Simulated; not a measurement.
The system is SrO, space group Fm-3m.

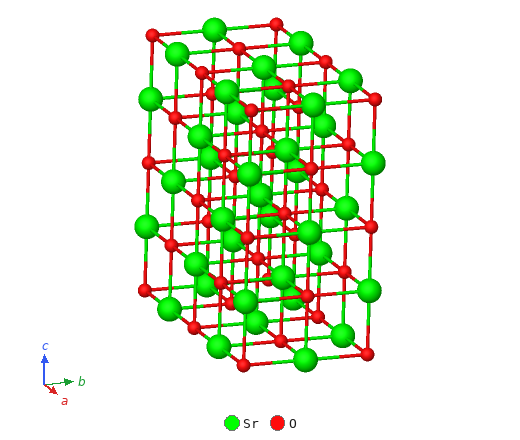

The structure (strontium green, oxygen red). 2×1×2 conventional cells are drawn. Some periodic images of atoms are drawn too.

```cif
data_structure
_symmetry_space_group_name_H-M 'P 1'
_symmetry_Int_Tables_number 1
_cell_length_a 3.5813
_cell_length_b 3.5813
_cell_length_c 3.5813
_cell_angle_alpha 60.000
_cell_angle_beta 60.000
_cell_angle_gamma 60.000
_cell_volume 32.48
loop_
_atom_site_label
_atom_site_type_symbol
_atom_site_fract_x
_atom_site_fract_y
_atom_site_fract_z
_atom_site_occupancy
Sr1 Sr 0.50000 0.50000 0.50000 1
O2 O 0.00000 0.00000 0.00000 1
```

Level of theory: DFT LDA, scalar-relativistic, plane waves, PAW; PAW set soft_1. Settings: cutoff 420 eV, 6×6×6 k-mesh, fixed occupations, search for lower states off, third order supercell 3×3×3, pair cutoff 4.536 Å, distances inside cutoff 3, atoms in the supercell 54, q-mesh of the transport sums 21×21×21, isotopes natural, dipole term asked on, 6×6×6 q-mesh, PAW set soft 1. The conductivities include the coherence part between close branches; the shares for grains, isotopes, branches and paths are of the relaxation-time populations alone. Cubic couplings among atoms farther apart than the pair cutoff are dropped, and neither the cutoff nor the q-mesh was shown to be converged here.

No LO-TO term.

The database entry behind the starting cell differs from later determinations by our own check (about 0.5 % short), so it need not match the best structure at ambient conditions.

Q: Give the vibrational modes at Γ at this level of theory.

2 atoms give 6 modes, of which three are translations at zero and 3 are optical. In the optical mode the centre of mass rests, so O takes the share M(Sr)/(M(O) + M(Sr)) = 85 % of the kinetic energy. The highest mode in this list at Γ lies at 215.6 cm⁻¹.

No LO-TO term. Modes at Γ, with each element's share of the kinetic energy:

```csv
mode,frequency (cm⁻¹),symmetry,Sr %,O %
1,0.0,T1u,85,15
2,0.0,T1u,85,15
3,0.0,T1u,85,15
4,215.6,T1u,15,85
5,215.6,T1u,15,85
6,215.6,T1u,15,85
```

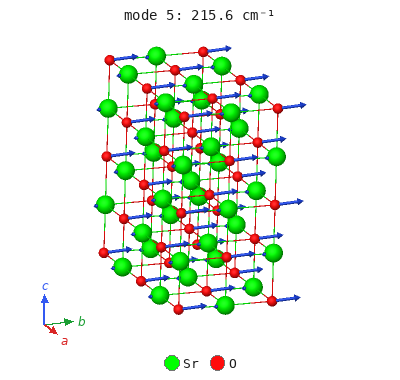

Displacement patterns of mode 5 at Γ; arrows are exaggerated. 2×1×2 conventional cells are drawn.

Measured cost of this study's runs, whether or not they are used above (LDA, SrO, cutoff 420 eV), all on 1 × NVIDIA GB200 (shared by up to 2 runs) with 18 threads of Arm Neoverse V2, shared host:

| run | atoms | k-mesh | q-mesh | third-order supercell | dense mesh | wall time |
| --- | --- | --- | --- | --- | --- | --- |
| SCF | 2 | 6×6×6 | – | – | – | 0.7 s |
| cell relaxation | 2 | 8×8×8 | – | – | – | 3.3 s |
| cell relaxation | 2 | 9×9×9 | – | – | – | 1.2 s |
| finite-displacement phonons and thermal conductivity (altered settings) | 2 in the unit cell | 8×8×8 | 4×4×4 | 2×2×2 | 13×13×13 | 21 s |
| finite-displacement phonons and thermal conductivity | 2 in the unit cell | 6×6×6 | 6×6×6 | 3×3×3 | 21×21×21 | 66 s |

[Logs are printed without paths, hosts, clocks, repeated set-up lines and the standing remarks that a program may print on its own settings, such as how far it seeks lower states.]

[Hosts, paths, dates, database ids (printed as entryN), source tags and the programs' standing remarks are cut or masked in the printed files.]

[A step with changed settings may run another functional than the one named; its input shows which.]

[Pressures of single members of a volume series are the stress at the run's cutoff; with an incomplete basis they can lie off −dE/dV of the same runs, and they are not shown converged.]
